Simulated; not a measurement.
BC₂₆: geometry relaxation (part 1 of 3)

The run: geometry relaxation of BC₂₆ (defect cell, 27 atoms in the cell). Method and program: DFT PBE, scalar-relativistic, plane waves, PAW, no spin polarisation.

The structure derives from a Materials Project entry. It belongs to a series of runs on one base structure; here: B on a C site beside a C vacancy, charge +0, atoms relaxed.

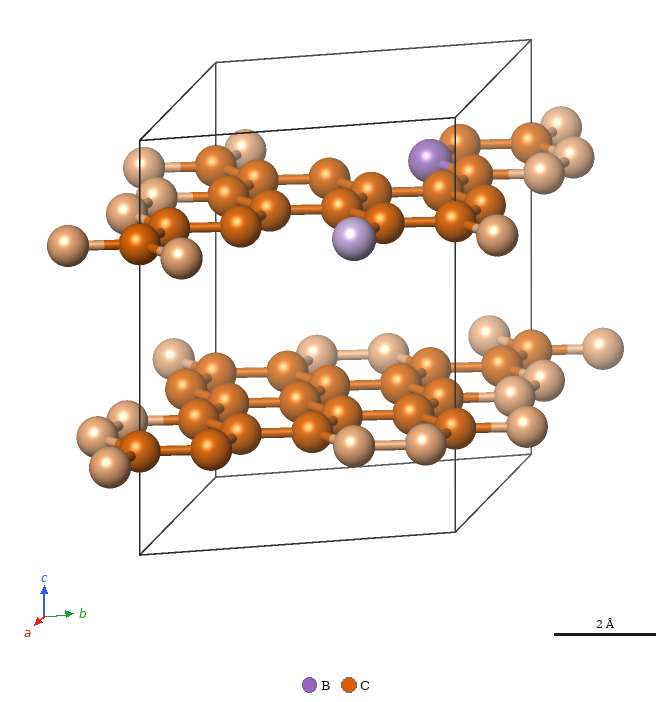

*The structure as given in the input (ball-and-stick view of the cell of the calculation, seen slightly off an axis; neighbours outside the cell are drawn fainter). An atom can appear more than once, as a periodic image.*

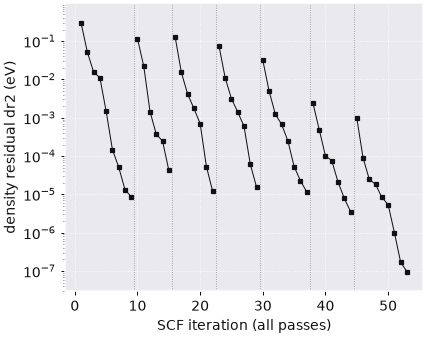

*Convergence of the self-consistent field: density residual dr2 against the SCF iteration. The dotted lines part the SCF passes of the relaxation: geometry steps, rejected trials and re-solves on a re-selected basis.*

The 7 passes take 6 to 9 iterations each, 53 in all.

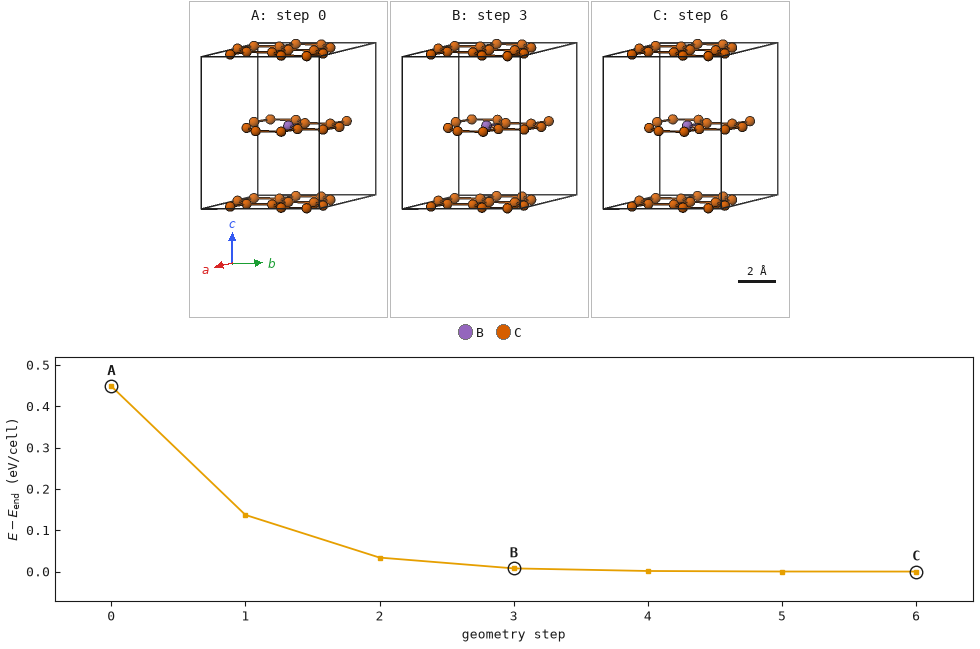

*Frames of the relaxation (ball-and-stick view of the cell of the calculation (origin shifted), seen at an oblique angle) above the curves, on which the letters mark them (the first geometry is step 0 here and step 1 in the log).*

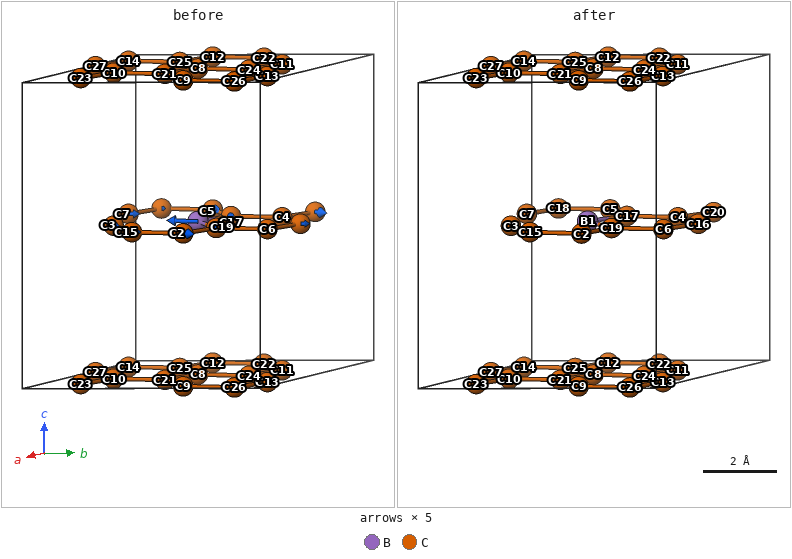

*Before (left) and after (right) the relaxation, at one scale (ball-and-stick view of the cell of the calculation (origin shifted), seen at an oblique angle). The blue arrows give the displacements, magnified 5 times.*

Over 6 geometry steps the energy falls by 0.449 eV per cell of the calculation. The largest force component goes from 2.7 to 0.011 eV/Å. The largest move is that of B1, 0.18 Å. Largest moves by element: B 0.18 Å, C 0.09 Å. The lattice vectors keep their values. Distances before and after: B1–C19 1.424 → 1.540 Å, B1–C17 1.424 → 1.532 Å, C6–C16 1.424 → 1.460 Å, C2–C19 1.424 → 1.404 Å. Among the angles that change: C17–B1–C19 120.0° → 110.0°, C16–C4–C20 120.0° → 114.1°, C15–C2–C19 120.0° → 114.6°. (Atoms are counted from 1 in the order of the input.)

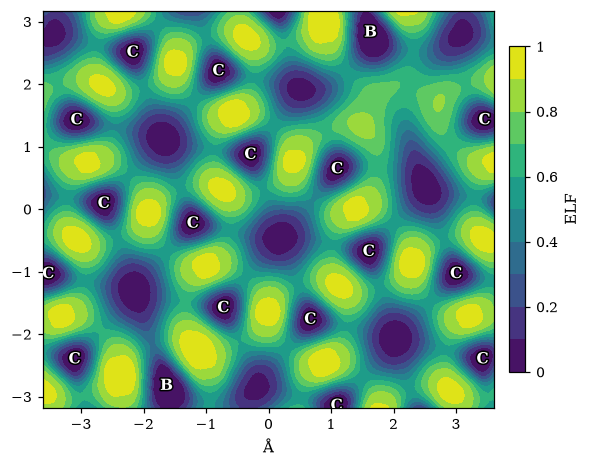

*ELF on the (001) plane of the calculation cell.*

Atoms in the plane: B and C. C–C (1.40 Å): the ELF peaks at about 0.95 between the atoms (a covalent bond). B–C (1.53 Å): the ELF peaks at about 0.95 between the atoms, as expected for localised, shared-pair bonding. The fields are those of the smooth PAW valence density.

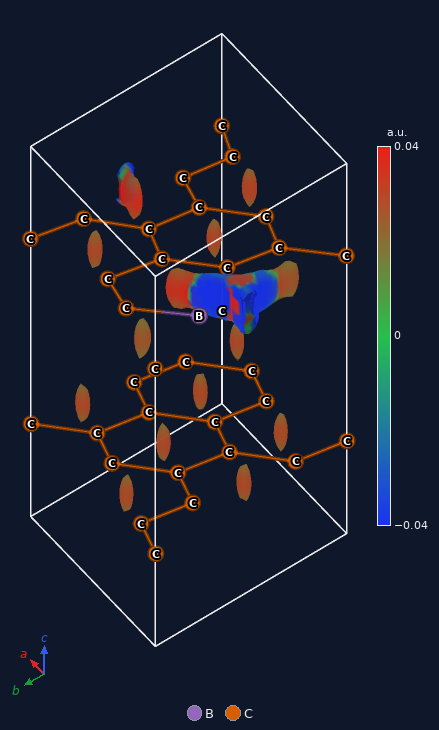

*Non-covalent interaction (NCI) plot: the surface where the reduced density gradient is 0.4, for densities under 0.05 a.u., coloured by sign(λ₂)ρ; seen at an oblique angle. The outline is the calculation cell.*

These pictures come from the run below.

**The input**
```yaml
crystal:
  lattice:
    - [6.1663319712, 2.1360800542, 0.0]
    - [-1.2332663942, -6.4082401623, 0.0]
    - [0.0, 0.0, -8.4654495156]
  atoms:
    - { symbol: B, position: [0.1428571429, 0.7142857143, 0.75] }
    - { symbol: C, position: [0.5714285714, 0.8571428571, 0.75] }
    - { symbol: C, position: [0.2857142857, 0.4285714286, 0.75] }
    - { symbol: C, position: [0.0, 0.0, 0.75] }
    - { symbol: C, position: [0.7142857143, 0.5714285714, 0.75] }
    - { symbol: C, position: [0.4285714286, 0.1428571429, 0.75] }
    - { symbol: C, position: [0.8571428571, 0.2857142857, 0.75] }
    - { symbol: C, position: [0.1428571429, 0.7142857143, 0.25] }
    - { symbol: C, position: [0.5714285714, 0.8571428571, 0.25] }
    - { symbol: C, position: [0.2857142857, 0.4285714286, 0.25] }
    - { symbol: C, position: [0.0, 0.0, 0.25] }
    - { symbol: C, position: [0.7142857143, 0.5714285714, 0.25] }
    - { symbol: C, position: [0.4285714286, 0.1428571429, 0.25] }
    - { symbol: C, position: [0.8571428571, 0.2857142857, 0.25] }
    - { symbol: C, position: [0.5238095238, 0.619047619, 0.75] }
    - { symbol: C, position: [0.2380952381, 0.1904761905, 0.75] }
    - { symbol: C, position: [0.9523809524, 0.7619047619, 0.75] }
    - { symbol: C, position: [0.6666666667, 0.3333333333, 0.75] }
    - { symbol: C, position: [0.380952381, 0.9047619048, 0.75] }
    - { symbol: C, position: [0.8095238095, 0.0476190476, 0.75] }
    - { symbol: C, position: [0.3333333333, 0.6666666667, 0.25] }
    - { symbol: C, position: [0.7619047619, 0.8095238095, 0.25] }
    - { symbol: C, position: [0.4761904762, 0.380952381, 0.25] }
    - { symbol: C, position: [0.1904761905, 0.9523809524, 0.25] }
    - { symbol: C, position: [0.9047619048, 0.5238095238, 0.25] }
    - { symbol: C, position: [0.619047619, 0.0952380952, 0.25] }
    - { symbol: C, position: [0.0476190476, 0.2380952381, 0.25] }
basis:
  ecutwfc: 420
  xc_grid: 2
kpoints:
  mp_grid: { grid: [4, 4, 3], shift: [0.0, 0.0, 0.0] }
hamiltonian:
  xc: pbe
scf:
  occupations: { method: gaussian, width: 0.1 }
output:
  forces: true
  stress: false
  eigenvalues: true
  write_density: true
  write_potential: true
  elf: true
  volumetric_format: npy
relax:
  adjacent_minimum: "off"
  f_tol: 0.02
  max_steps: 60
```

Command:
```bash
dft run input.yaml --threads 4 --pin off --max-ram 10240MiB --backend cpu --events-out ev --progress --plain --runs-dir out
```

**The program's output**
```
Engine: dft, x86_64-unknown-linux-gnu
Pseudopotentials: kind: paw
Pseudopotential: B, paw, valence charge 3, recommended cutoff 420 eV (normal), B.paw
Pseudopotential: C, paw, valence charge 4, recommended cutoff 420 eV (normal), C.paw
Functional definition: PBE
  parameter kappa = 0.804
  parameter beta = 0.06672455060314922
  exchange = pbe_x(kappa = kappa, mu = beta*pi^2/3)
  correlation = pbe_c(beta = beta)
Crystal: 27 atoms, lattice volume = 312.214 Å³
Basis set: ecut = 420 eV, 6089 PW (Γ), exchange–correlation on 90×90×120 points (8 copies of the dense FFT grid, shifted against one another)
Bands: 81, of which v1, the nominal top of the filled ones, is band 54 counted from 1 (53 counted from 0)
Symmetry: 2 space group operations
Space group: Pm (ITA 6), of the structure as read, at distance tolerance 6.8e-5 Å
k-points: 20 of 48 (time reversal used)
Non-local potential: B, projectors of the file, l = 0: 2, l = 1: 2, l = 2: 1
Non-local potential: C, projectors of the file, l = 0: 2, l = 1: 2, l = 2: 1
PAW form: soft (Blöchl's): semilocal exchange-correlation on the pseudo side does not see the compensation charge
PAW one-centre angular grid: B, 110 points (default); XC on 64 Gauss nodes
PAW one-centre angular grid: C, 110 points (default); XC on 64 Gauss nodes
Initial density: superposition of atomic densities (neutral atoms: chi_scale 0, normalization atom), corrected by the library's trained network
Initial wavefunctions: pseudopotential atomic-orbital guess
Functional: x = pbe(κ = 0.804, μ = 0.2195149727645171), c = pbe(β = 0.06672455060314922)
SCF iter   1: F=—  HF=-6673.587356 eV  |F-HF|=—  |Δ(HF+E_count)|=         —  Δρ=8.32e-3  dr2=2.95e-1  ethr=1.77e-3  ⟨swp⟩=11.2  Hψ=9723  notcnv=0  defer=194
preconditioner: auto → LDOS  [metal: Δε(μ)=0.009 eV  Ē_g=14.544 eV  σ=0.100 eV  W_gap=0.05  n_scr=60 (ndim 8)  ℏωp=21.7 eV  f_vac=0.216  D(μ)=6.68/eV (n_scr^D=40)  β→1.0]
SCF iter   2: F=—  HF=-6673.571674 eV  |F-HF|=—  |Δ(HF+E_count)|=   1.57e-2  Δρ=4.79e-3  dr2=5.19e-2  ethr=2.75e-4  ⟨swp⟩=2.7  Hψ=2932  notcnv=0  defer=377
SCF iter   3: F=—  HF=-6673.561436 eV  |F-HF|=—  |Δ(HF+E_count)|=   1.02e-2  Δρ=1.58e-3  dr2=1.56e-2  ethr=4.85e-5  ⟨swp⟩=2.0  Hψ=2192  notcnv=0  defer=377
SCF iter   4: F=—  HF=-6673.560992 eV  |F-HF|=—  |Δ(HF+E_count)|=   4.44e-4  Δρ=1.26e-3  dr2=1.11e-2  ethr=1.46e-5  ⟨swp⟩=2.2  Hψ=2179  notcnv=0  defer=377
SCF iter   5: F=—  HF=-6673.558757 eV  |F-HF|=—  |Δ(HF+E_count)|=   2.23e-3  Δρ=4.84e-4  dr2=1.47e-3  ethr=1.04e-5  ⟨swp⟩=2.0  Hψ=1901  notcnv=0  defer=377
SCF iter   6: F=—  HF=-6673.558474 eV  |F-HF|=—  |Δ(HF+E_count)|=   2.84e-4  Δρ=1.72e-4  dr2=1.48e-4  ethr=1.37e-6  ⟨swp⟩=2.3  Hψ=2194  notcnv=0  defer=335
SCF iter   7: F=—  HF=-6673.558466 eV  |F-HF|=—  |Δ(HF+E_count)|=   7.75e-6  Δρ=9.88e-5  dr2=5.14e-5  ethr=1.39e-7  ⟨swp⟩=2.0  Hψ=2160  notcnv=0  defer=335
SCF iter   8: F=—  HF=-6673.558459 eV  |F-HF|=—  |Δ(HF+E_count)|=   7.30e-6  Δρ=5.30e-5  dr2=1.34e-5  ethr=4.81e-8  ⟨swp⟩=2.0  Hψ=2020  notcnv=0  defer=335
SCF iter   9: F=-6673.558451 eV  HF=-6673.558458 eV  |F-HF|=6.99e-6  |Δ(HF+E_count)|=   2.60e-7  Δρ=4.13e-5  dr2=8.62e-6  ethr=9.35e-9  ⟨swp⟩=25.2  Hψ=16871  notcnv=0
SCF 1 converged in 9 iterations: F = -6673.558451 eV  dr2 = 8.62e-6
  greatest PAW one-centre occupation: 0.683 electrons in one spin orbital (limit 2), on the C atom at site 16 (counted from 0), in its partial waves of l = 0
relax step   1: F+E_penalty+E_count = -6673.55845134 eV  Δ(F+E_penalty+E_count) = +0.000e0 eV  max|allowed force component| = 2.700e0 eV/Å  Δτ_max = 0.0000 Å  (9 SCF iters, dr2 threshold 1.00e-5 eV, accepted)
Initial density: handed on by an earlier stage of this run
Initial wavefunctions: those handed on with the density
iter 1 solved again at ethr=1.08e-4 eV; its pass at ethr=3.10e-3 eV (dr2=1.16e-1 eV) is discarded
SCF iter   1: F=—  HF=-6673.898457 eV  |F-HF|=—  |Δ(HF+E_count)|=         —  Δρ=6.02e-3  dr2=1.15e-1  ethr=1.08e-4  ⟨swp⟩=1.6  Hψ=4913  notcnv=0  defer=330
preconditioner: auto → LDOS  [metal: Δε(μ)=0.033 eV  Ē_g=14.468 eV  σ=0.100 eV  W_gap=0.19  n_scr=60 (ndim 8)  ℏωp=21.7 eV  f_vac=0.223  D(μ)=6.36/eV (n_scr^D=34)  β→1.0]
SCF iter   2: F=—  HF=-6673.877317 eV  |F-HF|=—  |Δ(HF+E_count)|=   2.11e-2  Δρ=2.40e-3  dr2=2.22e-2  ethr=1.08e-4  ⟨swp⟩=3.0  Hψ=2365  notcnv=0  defer=330
SCF iter   3: F=—  HF=-6673.870298 eV  |F-HF|=—  |Δ(HF+E_count)|=   7.02e-3  Δρ=5.45e-4  dr2=1.45e-3  ethr=2.07e-5  ⟨swp⟩=2.5  Hψ=2260  notcnv=0  defer=330
SCF iter   4: F=—  HF=-6673.870114 eV  |F-HF|=—  |Δ(HF+E_count)|=   1.84e-4  Δρ=2.59e-4  dr2=3.71e-4  ethr=1.36e-6  ⟨swp⟩=2.0  Hψ=2051  notcnv=0  defer=330
SCF iter   5: F=—  HF=-6673.870118 eV  |F-HF|=—  |Δ(HF+E_count)|=   3.51e-6  Δρ=1.88e-4  dr2=2.46e-4  ethr=3.46e-7  ⟨swp⟩=2.0  Hψ=2048  notcnv=0  defer=330
SCF iter   6: F=-6673.870040 eV  HF=-6673.870072 eV  |F-HF|=3.28e-5  |Δ(HF+E_count)|=   4.51e-5  Δρ=9.01e-5  dr2=4.27e-5  ethr=9.35e-8  ⟨swp⟩=20.8  Hψ=16474  notcnv=0
SCF 2 converged in 6 iterations: F = -6673.870040 eV  dr2 = 4.27e-5
  greatest PAW one-centre occupation: 0.678 electrons in one spin orbital (limit 2), on the C atom at site 18 (counted from 0), in its partial waves of l = 0
relax step   2: F+E_penalty+E_count = -6673.87003969 eV  Δ(F+E_penalty+E_count) = -3.116e-1 eV  max|allowed force component| = 1.382e0 eV/Å  Δτ_max = 0.0411 Å  (6 SCF iters, dr2 threshold 1.00e-4 eV, accepted)
SCF iter   1: F=—  HF=-6673.999826 eV  |F-HF|=—  |Δ(HF+E_count)|=         —  Δρ=6.11e-3  dr2=1.32e-1  ethr=1.04e-3  ⟨swp⟩=3.9  Hψ=3408  notcnv=0  defer=383
preconditioner: auto → LDOS  [metal: Δε(μ)=0.082 eV  Ē_g=14.456 eV  σ=0.100 eV  W_gap=0.44  n_scr=60 (ndim 8)  ℏωp=21.7 eV  f_vac=0.222  D(μ)=5.58/eV (n_scr^D=22)  β→1.0]
SCF iter   2: F=—  HF=-6673.978181 eV  |F-HF|=—  |Δ(HF+E_count)|=   2.16e-2  Δρ=2.11e-3  dr2=1.52e-2  ethr=1.23e-4  ⟨swp⟩=2.0  Hψ=2763  notcnv=0  defer=384
SCF iter   3: F=—  HF=-6673.973858 eV  |F-HF|=—  |Δ(HF+E_count)|=   4.32e-3  Δρ=8.68e-4  dr2=4.19e-3  ethr=1.42e-5  ⟨swp⟩=2.5  Hψ=2224  notcnv=0  defer=384
SCF iter   4: F=—  HF=-6673.973567 eV  |F-HF|=—  |Δ(HF+E_count)|=   2.91e-4  Δρ=5.33e-4  dr2=1.76e-3  ethr=3.91e-6  ⟨swp⟩=2.0  Hψ=1845  notcnv=0  defer=384
SCF iter   5: F=—  HF=-6673.973411 eV  |F-HF|=—  |Δ(HF+E_count)|=   1.56e-4  Δρ=3.35e-4  dr2=7.04e-4  ethr=1.65e-6  ⟨swp⟩=2.0  Hψ=2037  notcnv=0  defer=384
SCF iter   6: F=—  HF=-6673.973282 eV  |F-HF|=—  |Δ(HF+E_count)|=   1.28e-4  Δρ=1.06e-4  dr2=5.34e-5  ethr=6.58e-7  ⟨swp⟩=2.0  Hψ=1907  notcnv=0  defer=384
SCF iter   7: F=-6673.973270 eV  HF=-6673.973280 eV  |F-HF|=9.73e-6  |Δ(HF+E_count)|=   2.63e-6  Δρ=4.56e-5  dr2=1.20e-5  ethr=4.99e-8  ⟨swp⟩=20.9  Hψ=15660  notcnv=0
SCF 3 converged in 7 iterations: F = -6673.973270 eV  dr2 = 1.20e-5
  Residual-converged pass: ⟨swp⟩=1.0  Hψ=1700  notcnv=0  max |occ|·‖R‖ = 7.0e-9 eV (tolerance 1.0e-8 eV)  dr2=1.20e-5  dr2_onsite=9.18e-8  max |Δocc| = 4.6e-10
  greatest PAW one-centre occupation: 0.677 electrons in one spin orbital (limit 2), on the C atom at site 4 (counted from 0), in its partial waves of l = 0
relax step   3: F+E_penalty+E_count = -6673.97327014 eV  Δ(F+E_penalty+E_count) = -1.032e-1 eV  max|allowed force component| = 5.783e-1 eV/Å  Δτ_max = 0.0550 Å  (7 SCF iters, dr2 threshold 1.00e-4 eV, accepted)
```

Cost: a run of the PBE relaxation behind this (27 atoms in its input) took 69 s (wall time) on 4 threads of Intel Xeon Platinum 8375C (Ice Lake), with a peak memory of 1.1 GiB. The host was shared, and the program was a development build.
